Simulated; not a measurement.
# ZrO₂: simulated valence spectra at two photon energies

ZrO₂ in the cubic space group Fm3̄m; a = 5.070 Å. A PBEsol calculation by the program (a plane-wave cutoff of 420 eV and 10 × 10 × 10 k-points); the density of states was taken on 16 × 16 × 16 k-points. Each shell's density of states is weighted with its atomic cross section and its angular factor (unpolarised light, analyser at 90°) and broadened (Gaussian of 0.45 eV, Lorentzian of 0.2 eV growing by 0.03 eV per eV of depth).

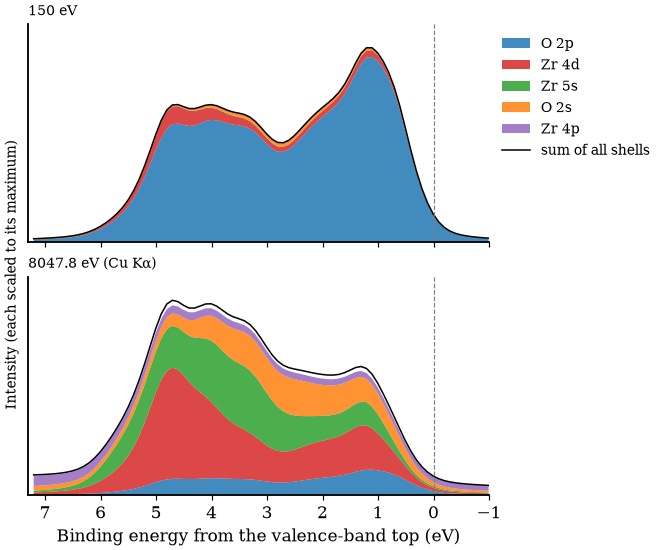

At 150 eV the plotted intensity is nearly all O 2p (91 %). At 8047.8 eV the plotted intensity is a mix of Zr 4d (36 %), Zr 5s (26 %) and O 2s (17 %). The share of Zr 4d grows the most on going to the higher photon energy. Between 150 and 8047.8 eV the cross section per electron falls by a factor of 1.0 × 10⁶ for O 2p and of 31000 for Zr 4d. Other strong lines lie outside the plot: O 2s at 16.4 eV and Zr 4p at 26.0 eV. With the lifetime broadening chosen here, their tails reach into the plot and count in the shares.

Measured spectra hold satellites and a background too, and their peaks are shifted by self-energy effects. Pure ZrO₂ takes this form only at high temperature.

Measured cost: 3.8 s on 2 threads of Arm Neoverse V1, shared host (SCF, bands and DOS, PBEsol, ZrO2, 3 atoms, k-mesh 10×10×10, cutoff 420 eV, dense mesh 16×16×16).
